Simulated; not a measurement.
# Sensitivity of the G0W0 gap of Bi2Te2Pb2S3 (P-3m1)

A base run on Bi2Te2Pb2S3 (P-3m1), then changed inputs.

Method: G0W0 on PBE, plane waves, PAW; PAW set soft_1.

### 1. Starting point

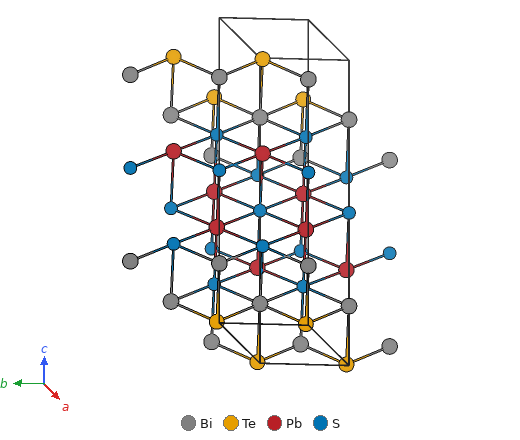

The starting structure, seen from a free direction (bismuth grey, tellurium orange, lead red, sulfur blue). 2×2×1 cells are drawn. Some periodic images of atoms are drawn too.

The cell and positions come from the Crystallography Open Database and are kept as given unless a step says otherwise. Spin-orbit coupling is left out unless a step names it.

### 2. The base run: 6×6×1 mesh, 604 empty bands, screening to 100 eV, PAW set soft_1 files

G0W0 replaces the xc potential by the self-energy, built once from these orbitals. Only a window of levels is corrected, while the sums run over the empty bands that the input names. This step takes PAW set soft_1 files.

File input.yaml:

```yaml
crystal:
  lattice:
    - [4.25788, 0.0, 0.0]
    - [-2.12894, 3.6874322463, 0.0]
    - [0.0, 0.0, 16.9431]
  atoms:
    - { symbol: Bi, position: [0.0, 0.0, 0.19477] }
    - { symbol: Bi, position: [0.0, 0.0, 0.80523] }
    - { symbol: Te, position: [0.3333333333, 0.6666666667, 0.9106] }
    - { symbol: Te, position: [0.6666666667, 0.3333333333, 0.0894] }
    - { symbol: Pb, position: [0.3333333333, 0.6666666667, 0.60123] }
    - { symbol: Pb, position: [0.6666666667, 0.3333333333, 0.39877] }
    - { symbol: S, position: [0.3333333333, 0.6666666667, 0.29817] }
    - { symbol: S, position: [0.6666666667, 0.3333333333, 0.70183] }
    - { symbol: S, position: [0.0, 0.0, 0.5] }
kpoints:
  mp_grid: { grid: [6, 6, 1] }
hamiltonian:
  xc: pbe
  pseudopotentials: { kind: paw, paw: { folder: soft_1 } }
scf:
  occupations: { method: fixed }
gw:
  n_empty_bands: 604
  ecut_chi: 100
  qp_bands: [v3, c3]
  qp_kpoints: band_edges
  screening: { model: contour_deformation }
```

Launch:

```console
$ dft run input.yaml --threads 2 --pin off --max-ram 92160MiB --backend cuda --events-out ev --progress --plain --runs-dir out --devices 1 --max-vram 13GiB
```

Numbers of over 12 decimals in the logs are rounded to 6 here.

What it wrote:

```text
GPUs: using 1 of 1 available (devices: 1).
Engine: dft, x86_64-unknown-linux-gnu
Pseudopotentials: kind: paw
Pseudopotential: Bi, paw, valence charge 15, recommended cutoff 420 eV (normal), soft_1/Bi.paw
Pseudopotential: Te, paw, valence charge 16, recommended cutoff 420 eV (normal), soft_1/Te.paw
Pseudopotential: Pb, paw, valence charge 14, recommended cutoff 420 eV (normal), soft_1/Pb.paw
Pseudopotential: S, paw, valence charge 6, recommended cutoff 420 eV (normal), soft_1/S.paw
Functional definition: PBE
  parameter kappa = 0.804
  parameter beta = 0.066725
  exchange = pbe_x(kappa = kappa, mu = beta*pi^2/3)
  correlation = pbe_c(beta = beta)
device memory: the entry about to start is reckoned to put 3.1 GiB on a device that reports 51.9 GiB free (of which the cap on the GPU budget leaves the run 13.0 GiB)
GPU FFT provider: cuFFT
GPU libraries: cuBLAS 13.8.2, cuFFT 12.4.0, cuSOLVER 12.3.4
Crystal: 9 atoms, lattice volume = 266.018 Å³
Basis set: ecut = 420 eV, 5175 PW (Γ)
Bands: 65, of which v1, the nominal top of the filled ones, is band 54 counted from 1 (53 counted from 0)
Symmetry: 12 space group operations
Space group: P-3m1 (ITA 164), of the structure as read, at distance tolerance 6.4e-5 Å
k-points: 7 of 36
Non-local potential: Bi, projectors of the file, l = 0: 2, l = 1: 2, l = 2: 2, l = 3: 1
Non-local potential: Te, projectors of the file, l = 0: 2, l = 1: 2, l = 2: 2, l = 3: 1
Non-local potential: Pb, projectors of the file, l = 0: 2, l = 1: 2, l = 2: 2, l = 3: 1
Non-local potential: S, projectors of the file, l = 0: 2, l = 1: 2, l = 2: 1
PAW form: soft (Blöchl's): semilocal exchange-correlation on the pseudo side does not see the compensation charge
PAW one-centre angular grid: Bi, 590 points (default); XC on 64 Gauss nodes
PAW one-centre angular grid: Te, 590 points (default); XC on 64 Gauss nodes
PAW one-centre angular grid: Pb, 590 points (default); XC on 64 Gauss nodes
PAW one-centre angular grid: S, 110 points (default); XC on 64 Gauss nodes
Initial density: superposition of atomic densities (chi_scale 0.1, normalization cell, long waves of neutral atoms (reshape's long-wave potential 3.62 eV rms, cloud 2.94 Å wide))
Initial wavefunctions: pseudopotential atomic-orbital guess
GPU buffer pool allocated for 108000 grid points (all kernels)
GPU transforms: local potential and band sums: pruned to the plane-wave sphere, on 30×30×120
Functional: x = pbe(κ = 0.804, μ = 0.219515), c = pbe(β = 0.066725)
SCF iter   1: F=—  HF=-65287.149958 eV  |F-HF|=—  |Δ(HF+E_count)|=         —  Δρ=2.48e-2  dr2=5.37e0  ethr=3.10e-3  ⟨swp⟩=5.0  Hψ=1543  notcnv=0  defer=47
preconditioner: auto → Resta (q_TF=auto, 2.348 Å⁻¹)  ε∞=3.8  [insulator: Δε(μ)=0.687 eV  Ē_g=11.320 eV  n_scr=66 (ndim 8)  ℏωp=18.8 eV  f_vac=0.003  ε∞_Penn≈3.8]
[...]
eigenvalues of the whole cell's RPA ε∞ on this k-mesh (on a slab, of 1 + 4πα/V) = 18.9576, 18.9576, 27.3277; static W/v taken at q = 0 is 0.043980
  bands read: the sum over 658 bands ends inside a degenerate multiplet in 1 slot, whose members it reads at an even weight; the widest, k=0: bands 658 to 659 (counted from 1) at 1/2 each
  gw.qp_kpoints: band_edges: 6 of 7 stored k-points solved, in 1 pass; an edge of the gap read off the rows below is read off those points alone
    valence top: of the k-points left out ik 5 came nearest to being solved in a further pass, in band 54 (counted from 1, as in the quasiparticle table): it holds the edge there only if its correction is more favourable than any solved in that band by at least 0.727 eV; those differ by 0.043 eV
    conduction bottom: of the k-points left out ik 5 came nearest to being solved in a further pass, in band 55 (counted from 1, as in the quasiparticle table): it holds the edge there only if its correction is more favourable than any solved in that band by at least 1.064 eV; those differ by 0.066 eV
  `?` marks the rows in doubt; gw_qp.tsv's column doubts and the gw_qp event give each row's grounds
    ik  band        ε_KS         Σx   Σc(E_QP)       V_xc       Z   E_QP_lin       E_QP  E_QP is
     0    52      7.5432   -15.6202     1.2033   -14.0908  0.7284     7.1903     7.2171  root ?
     0    53      7.5432   -15.6202     1.2033   -14.0908  0.7284     7.1903     7.2171  root ?
     0    54      8.3559   -15.9234     0.6358   -15.0559  0.7370     8.1179     8.1242  root
     0    55      8.7401    -8.7652    -3.1683   -11.9145  0.7608     8.7211     8.7210  root
     0    56      9.6481   -10.0393    -3.1429   -13.2007  0.7474     9.6667     9.6667  root
     0    57      9.8380    -9.5814    -3.2152   -12.8459  0.7487     9.8873     9.8872  root
     1    52      7.4214   -15.9397     1.3952   -14.2266  0.7229     7.0804     7.1035  root ?
     1    53      7.4605   -16.0613     1.3720   -14.4114  0.7206     7.1701     7.1825  root ?
     1    54      8.0129   -16.2017     0.9852   -14.9705  0.7293     7.7592     7.7670  root
     1    55      9.4974    -9.1526    -3.2898   -12.4637  0.7536     9.5186     9.5186  root
     1    56      9.8840    -9.9490    -3.2238   -13.2055  0.7439     9.9165     9.9165  root
     1    57     10.2505    -9.7585    -3.3913   -13.2236  0.7428    10.3246    10.3242  root
     2    52      7.1201   -16.0188     1.6133   -14.0848  0.7164     6.7752     6.7995  root ?
[...]
3    52      6.9255   -15.7687     1.6294   -13.8115  0.7150     6.5700     6.5978  root ?
     3    53      7.2004   -14.9982     1.0869   -13.6198  0.7263     6.8936     6.9089  root ?
[...]
4    52      7.2478   -16.6074     1.7641   -14.5498  0.7120     6.9386     6.9542  root ?
     4    53      7.7229   -16.1363     1.1904   -14.6691  0.7261     7.4339     7.4460  root ?
[...]
6    54      7.5559   -16.8522     1.5311   -15.0546  0.7187     7.2789     7.2894  root
     6    55     10.0384    -9.0749    -3.4552   -12.5756  0.7479    10.0839    10.0838  root
     6    56     10.0384    -9.0749    -3.4552   -12.5756  0.7479    10.0839    10.0838  root
     6    57     10.3823    -8.7934    -3.5925   -12.4488  0.7477    10.4455    10.4453  root
[key lines of the parts left out:]
SCF converged after 10 iterations
Free energy (F): -65286.060217 eV
Fermi energy:    8.355901 eV
```

Wall time 36 s (1 × NVIDIA H100 80GB HBM3 (shared by 6 runs) with 2 threads of AMD EPYC 7R13 (Zen 3), shared host); peak memory 2.1 GiB; 47 s of CPU time.

Numbers from this step:

* bands summed: 658
* RPA ε∞ on this mesh (eigenvalues): 18.96, 18.96, 27.33
* plane waves in the screening matrix: 615
* q-points in the mesh: 36
* G0W0 gap on the mesh: 0.5968 eV
* k of the valence top: 0, 0, 0
* k of the conduction bottom: 0, 0, 0
* starting gap on the mesh: 0.3842 eV
* Z at the valence top: 0.7370
* Z at the conduction bottom: 0.7608
* least direct G0W0 gap on the computed points: 0.5968 eV

The gap on the mesh goes from 0.38 eV to 0.60 eV, a correction of +0.21 eV. Between the two edge states, bare exchange in place of the xc potential would open the gap by 4.02 eV, and correlation takes back 3.80 eV.

### 3. Variant: potentials

Other atomic data (norm-conserving) test the pseudisation: the cutoff goes from 420 to 1120 eV, with the same valence electrons.

This step: G0W0 on PBE, plane waves, norm-conserving pseudopotentials.

input.yaml: that of step 2 with these lines changed.

```diff
@@ -19,3 +19,3 @@
   xc: pbe
-  pseudopotentials: { kind: paw, paw: { folder: soft_1 } }
+  pseudopotentials: { kind: nc }
 scf:
```

What it wrote:

```text
GPUs: using 1 of 1 available (devices: 1).
[...]
GPU FFT provider: cuFFT
GPU libraries: cuBLAS 13.8.2, cuFFT 12.4.0, cuSOLVER 12.3.4
Crystal: 9 atoms, lattice volume = 266.018 Å³
Basis set: ecut = 1120 eV, 22767 PW (Γ)
Bands: 65, of which v1, the nominal top of the filled ones, is band 54 counted from 1 (53 counted from 0)
Symmetry: 12 space group operations
[...]
k-points: 7 of 36
[...]
GPU buffer pool allocated for 442368 grid points (all kernels)
[...]
SCF iter   1: F=—  HF=-14860.865216 eV  |F-HF|=—  |Δ(HF+E_count)|=         —  Δρ=2.47e-2  dr2=5.53e0  ethr=3.10e-3  ⟨swp⟩=5.0  Hψ=1438  notcnv=0  defer=62
[...]
SCF iter  10: F=-14859.765359 eV  HF=-14859.765359 eV  |F-HF|=7.12e-8  |Δ(HF+E_count)|=   5.99e-7  Δρ=5.41e-6  dr2=8.53e-8  ethr=9.26e-11  ⟨swp⟩=12.0  Hψ=2125  notcnv=0
SCF 1 converged in 10 iterations: F = -14859.765359 eV  dr2 = 8.53e-8
[...]
1    54      8.1811   -16.1750     0.9903   -14.9588  0.7280     7.9487     7.9553  root
     1    55      9.6557    -9.1656    -3.2780   -12.4787  0.7521     9.6908     9.6907  root
     1    56     10.0440    -9.9655    -3.2117   -13.2250  0.7424    10.0919    10.0919  root
[...]
2    52      7.2869   -16.0057     1.6213   -14.0787  0.7150     6.9592     6.9811  root ?
[...]
3    52      7.0921   -15.7523     1.6367   -13.8024  0.7139     6.7537     6.7789  root ?
     3    53      7.3686   -14.9750     1.0909   -13.6090  0.7250     7.0799     7.0935  root ?
[...]
4    52      7.4157   -16.5921     1.7702   -14.5439  0.7108     7.1236     7.1376  root ?
[...]
6    54      7.7223   -16.8325     1.5375   -15.0469  0.7174     7.4651     7.4742  root
     6    55     10.1967    -9.0864    -3.4445   -12.5909  0.7465    10.2568    10.2567  root
     6    56     10.1967    -9.0864    -3.4445   -12.5909  0.7465    10.2568    10.2567  root
     6    57     10.5397    -8.8079    -3.5818   -12.4679  0.7462    10.6183    10.6179  root
[key lines of the parts left out:]
SCF converged after 10 iterations
Free energy (F): -14859.765359 eV
Fermi energy:    8.524435 eV
```

Run time: 69 s. Hardware: 1 × NVIDIA H100 80GB HBM3 (shared by 6 runs) with 2 threads; peak memory 3.7 GiB; 84 s of CPU time.

The G0W0 gap on the mesh is 0.575 eV.

Against the base:

| setting | base | variant |
| --- | --- | --- |
| files | PAW set soft_1 | norm-conserving |

```csv
quantity,variant,base
starting gap on the mesh,0.374,0.384
G0W0 gap on the mesh,0.575,0.597
least direct G0W0 gap on the computed points,0.575,0.597
Z at the valence top,0.736,0.737
Z at the conduction bottom,0.759,0.761
```

### 4. Variant: potentials

This step: G0W0 on PBE, plane waves, PAW.

input.yaml: that of step 3 with these lines changed.

```diff
@@ -19,3 +19,3 @@
   xc: pbe
-  pseudopotentials: { kind: nc }
+  pseudopotentials: { kind: paw, source: dft }
 scf:
```

What it wrote:

```text
GPUs: using 1 of 1 available (devices: 1).
[...]
GPU FFT provider: cuFFT
GPU libraries: cuBLAS 13.8.2, cuFFT 12.4.0, cuSOLVER 12.3.4
Crystal: 9 atoms, lattice volume = 266.018 Å³
Basis set: ecut = 640 eV, 9759 PW (Γ)
Bands: 84, of which v1, the nominal top of the filled ones, is band 70 counted from 1 (69 counted from 0)
Symmetry: 12 space group operations
[...]
k-points: 7 of 36
[...]
GPU buffer pool allocated for 256000 grid points (all kernels)
[...]
SCF iter   1: F=—  HF=-79409.040358 eV  |F-HF|=—  |Δ(HF+E_count)|=         —  Δρ=2.82e-2  dr2=7.39e0  ethr=3.10e-3  ⟨swp⟩=5.6  Hψ=1813  notcnv=0  defer=72
[...]
SCF iter  11: F=-79407.571976 eV  HF=-79407.571976 eV  |F-HF|=1.23e-8  |Δ(HF+E_count)|=   1.38e-7  Δρ=1.38e-6  dr2=1.05e-8  ethr=7.14e-11  ⟨swp⟩=15.0  Hψ=3162  notcnv=0
SCF 1 converged in 11 iterations: F = -79407.571976 eV  dr2 = 1.05e-8
[...]
1    71     10.5028    -9.1528    -3.2994   -12.4617  0.7534    10.5123    10.5123  root
     1    72     10.8891    -9.9485    -3.2294   -13.2028  0.7437    10.9141    10.9141  root
     1    73     11.2570    -9.7522    -3.4052   -13.2162  0.7426    11.3160    11.3158  root
     2    68      8.1241   -16.0143     1.6148   -14.0794  0.7162     7.7782     7.8039  root ?
[...]
3    68      7.9296   -15.7653     1.6298   -13.8071  0.7149     7.5710     7.6012  root ?
     3    69      8.2054   -14.9949     1.0877   -13.6162  0.7262     7.8984     7.9144  root ?
[...]
4    68      8.2516   -16.6044     1.7691   -14.5460  0.7119     7.9469     7.9623  root ?
     4    69      8.7278   -16.1312     1.1929   -14.6633  0.7259     8.4404     8.4528  root ?
[...]
6    70      8.5607   -16.8446     1.5389   -15.0481  0.7186     8.2935     8.3032  root
     6    71     11.0442    -9.0729    -3.4657   -12.5712  0.7478    11.0767    11.0766  root
     6    72     11.0442    -9.0729    -3.4657   -12.5712  0.7478    11.0767    11.0766  root
     6    73     11.3883    -8.7913    -3.6036   -12.4449  0.7475    11.4384    11.4382  root
[key lines of the parts left out:]
SCF converged after 11 iterations
Free energy (F): -79407.571976 eV
Fermi energy:    9.362232 eV
```

The job ended after 52 s (1 × NVIDIA H100 80GB HBM3 (shared by 6 runs) with 2 threads; peak memory 2.7 GiB; 77 s of CPU time).

The G0W0 gap on the mesh is 0.578 eV.

Against the base:

| setting | base | variant |
| --- | --- | --- |
| files | PAW set soft_1 | hard PAW |

```csv
quantity,variant,base
starting gap on the mesh,0.383,0.384
G0W0 gap on the mesh,0.578,0.597
least direct G0W0 gap on the computed points,0.578,0.597
Z at the valence top,0.737,0.737
Z at the conduction bottom,0.761,0.761
```

### 5. Variant: frequency model

A plasmon pole stands in for the full frequency dependence of the screening; this run shows what that costs in accuracy.

This step: G0W0 on PBE, plane waves, PAW; PAW set soft_1.

input.yaml: that of step 4 with these lines changed.

```diff
@@ -19,3 +19,3 @@
   xc: pbe
-  pseudopotentials: { kind: paw, source: dft }
+  pseudopotentials: { kind: paw, paw: { folder: soft_1 } }
 scf:
@@ -27,2 +27,2 @@
   qp_kpoints: band_edges
-  screening: { model: contour_deformation }
+  screening: { model: godby_needs }
```

What it wrote:

```text
GPUs: using 1 of 1 available (devices: 1).
[...]
GPU FFT provider: cuFFT
GPU libraries: cuBLAS 13.8.2, cuFFT 12.4.0, cuSOLVER 12.3.4
Crystal: 9 atoms, lattice volume = 266.018 Å³
Basis set: ecut = 420 eV, 5175 PW (Γ)
Bands: 65, of which v1, the nominal top of the filled ones, is band 54 counted from 1 (53 counted from 0)
Symmetry: 12 space group operations
[...]
k-points: 7 of 36
[...]
GPU buffer pool allocated for 108000 grid points (all kernels)
[...]
SCF iter   1: F=—  HF=-65287.149958 eV  |F-HF|=—  |Δ(HF+E_count)|=         —  Δρ=2.48e-2  dr2=5.37e0  ethr=3.10e-3  ⟨swp⟩=5.0  Hψ=1543  notcnv=0  defer=47
[...]
SCF iter  10: F=-65286.060217 eV  HF=-65286.060217 eV  |F-HF|=2.94e-8  |Δ(HF+E_count)|=   8.47e-7  Δρ=2.85e-6  dr2=3.75e-8  ethr=9.26e-11  ⟨swp⟩=12.3  Hψ=2163  notcnv=0
SCF 1 converged in 10 iterations: F = -65286.060217 eV  dr2 = 3.75e-8
[...]
0    52      7.5432   -15.6202     1.1515   -14.0908  0.7810     7.1645     7.1653  root
     0    53      7.5432   -15.6202     1.1515   -14.0908  0.7810     7.1645     7.1653  root
     0    54      8.3559   -15.9234     0.6503   -15.0559  0.7837     8.1385     8.1387  root
     0    55      8.7401    -8.7652    -3.1585   -11.9145  0.7996     8.7309     8.7309  root
     0    56      9.6481   -10.0393    -3.1077   -13.2007  0.7912     9.7018     9.7018  root
     0    57      9.8380    -9.5814    -3.2165   -12.8459  0.7958     9.8860     9.8859  root
     1    52      7.4214   -15.9397     1.3486   -14.2266  0.7758     7.0561     7.0569  root
     1    53      7.4605   -16.0613     1.3460   -14.4114  0.7741     7.1559     7.1565  root
[...]
6    54      7.5559   -16.8522     1.5245   -15.0546  0.7692     7.2823     7.2828  root
     6    55     10.0384    -9.0749    -3.4617   -12.5756  0.7962    10.0774    10.0774  root
     6    56     10.0384    -9.0749    -3.4617   -12.5756  0.7962    10.0774    10.0774  root
     6    57     10.3823    -8.7934    -3.5962   -12.4488  0.7975    10.4415    10.4415  root
[key lines of the parts left out:]
SCF converged after 10 iterations
Free energy (F): -65286.060217 eV
Fermi energy:    8.355901 eV
```

Run time: 38 s. Hardware: 1 × NVIDIA H100 80GB HBM3 (shared by 6 runs) with 2 threads; peak memory 2.8 GiB.

The G0W0 gap on the mesh is 0.592 eV.

Against the base:

```csv
setting,base,variant
frequency model,contour deformation,plasmon pole
```

| quantity | variant | base |
| --- | --- | --- |
| starting gap on the mesh | 0.384 | 0.384 |
| G0W0 gap on the mesh | 0.592 | 0.597 |
| least direct G0W0 gap on the computed points | 0.592 | 0.597 |
| Z at the valence top | 0.784 | 0.737 |
| Z at the conduction bottom | 0.800 | 0.761 |

### 6. What came out

```json
{"base": "0.60 eV, 36 s", "potentials": "0.58 eV, 52 s", "frequency model": "0.59 eV, 38 s"}
```

What this shows: Potentials: the gap moves by −0.02 eV (the plane-wave cutoff goes from 420 to 1120 eV). Potentials: the gap moves by −0.02 eV (the plane-wave cutoff goes from 420 to 640 eV). Frequency model: the gap moves by −0.005 eV. All runs here use a coarse mesh and modest cutoffs; they test settings and are not final values. The 6×6×1 mesh is coarse for this cell (its supercell is 17 Å along the shortest edge). The RPA ε∞ on it, from the PBE start, is 18.96 and 27.33; such meshes misread the long-range screening, most where the gap is narrow. Where an edge is built on 6p states of lead, bismuth or thallium, scalar-relativistic gaps usually stand too wide, by a few tenths to over one eV. With atoms this heavy and so narrow a gap, spin-orbit coupling can invert the bands. These scalar-relativistic gaps are then model values, not to be set against experiment, and a spin-orbit change taken from DFT can't simply be added.

[Paths, hosts, dates, memory and timing lines, banners, echoed tables and standing remarks are left out of the program output.]

[Logs are printed without paths, hosts, clocks, repeated set-up lines and the standing remarks that a program may print on its own settings, such as how far it seeks lower states.]

[Runs of the session that timed out or met a known fault of the program may be left out.]

[Cells called generated may have been cut or substituted from an entry of the Crystallography Open Database or the Materials Project.]

[Hosts, paths, dates, database ids (printed as entryN), source tags and the programs' standing remarks are cut or masked in the printed files.]
